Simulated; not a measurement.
**Rb2S3: a short molecular-dynamics run**

Aim: set Rb2S3 (a database structure, 10 atoms, not relaxed) in motion for 8 steps of 1 fs at constant energy, with velocities drawn for 900 K, and see how temperature, energy and positions respond.

All numbers below are computed with an electronic-structure code (DFT PBEsol, plane waves, PAW, scalar-relativistic, no spin polarisation).

## 1. Starting point

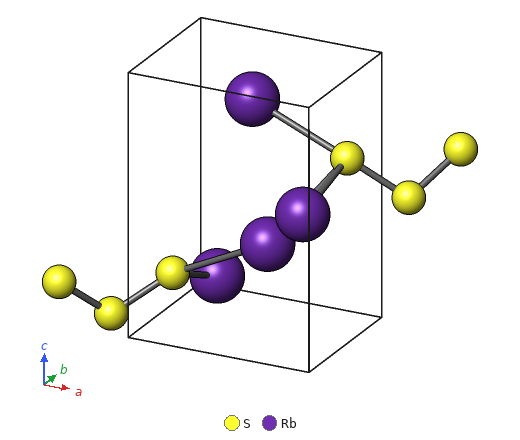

Start, viewed slightly off an axis; sulfur yellow, rubidium purple. Each atom of the cell is drawn once.

Coordinates:

```xyz
10
Lattice="3.7750 5.2130 0.0000 3.7750 -5.2130 0.0000 0.0000 0.0000 -7.8072" Properties=species:S:1:pos:R:3 pbc="T T T"
S     1.6927   -1.6817   -1.1773
S     5.8573    1.6817   -5.0810
S     5.8573   -1.6817   -1.1773
S     1.6927    1.6817   -5.0810
Rb    3.7750    0.7298   -2.4726
Rb    3.7750   -0.7298   -6.3762
Rb    3.7750   -4.1193   -0.3053
Rb    3.7750    4.1193   -4.2089
S     3.7750    3.0726    0.0000
S     3.7750   -3.0726   -3.9036
```

## 2. Molecular dynamics

The input, input.yaml:

```yaml
crystal:
  lattice:
    - [3.77499149, 5.21303563, 0.0]
    - [3.77499149, -5.21303563, 0.0]
    - [0.0, 0.0, -7.80724314]
  atoms:
    - { symbol: S, position: [0.0629, 0.3855, 0.1508] }
    - { symbol: S, position: [0.9371, 0.6145, 0.6508] }
    - { symbol: S, position: [0.6145, 0.9371, 0.1508] }
    - { symbol: S, position: [0.3855, 0.0629, 0.6508] }
    - { symbol: Rb, position: [0.57, 0.43, 0.3167] }
    - { symbol: Rb, position: [0.43, 0.57, 0.8167] }
    - { symbol: Rb, position: [0.1049, 0.8951, 0.0391] }
    - { symbol: Rb, position: [0.8951, 0.1049, 0.5391] }
    - { symbol: S, position: [0.7947, 0.2053, 0.0] }
    - { symbol: S, position: [0.2053, 0.7947, 0.5] }
kpoints:
  mp_grid: { grid: [3, 3, 2] }
magnetization:
  spin_polarized: false
scf:
  occupations: { method: fermi_dirac, width: 0.05 }
  max_iter: 50
hamiltonian:
  pseudopotentials: { kind: paw }
  xc: pbesol
basis:
  ecutwfc: "40 Ry/bohr"
md:
  timestep: 1.0
  n_steps: 8
  ensemble: nve
  temperature: 900.0
  initial_velocities: maxwell_boltzmann
  seed: 886114
```

The run is started by

```console
$ dft run input.yaml --threads 2 --pin off --max-ram 2560MiB --backend cpu --events-out ev --progress --plain --runs-dir out
```

What it wrote:

```text
Error: YAML parse error: error: line 28 column 12: unknown unit factor `Ry/bohr`
  --> <input>:28:12
   |
26 |   xc: pbesol
27 | basis:
28 |   ecutwfc: "40 Ry/bohr"
   |            ^ unknown unit factor `Ry/bohr`
29 | md:
30 |   timestep: 1.0
   |
```

Run time: 0.03 s. Hardware: 2 threads of Arm Neoverse N1, shared host; peak memory 0.027 GiB.

The program refused the input and computed nothing.

## 3. Reading the log

Nothing was computed: the input was turned down at the start. The line that matters: «line 28 column 12: unknown unit factor `Ry/bohr`»

The trouble is the unit typed with the number.

The cure: mend the unit.

## 4. Outcome

| quantity | value |
| --- | --- |
| outcome | refused |

**Reading.** The run has to be repeated with the input mended.
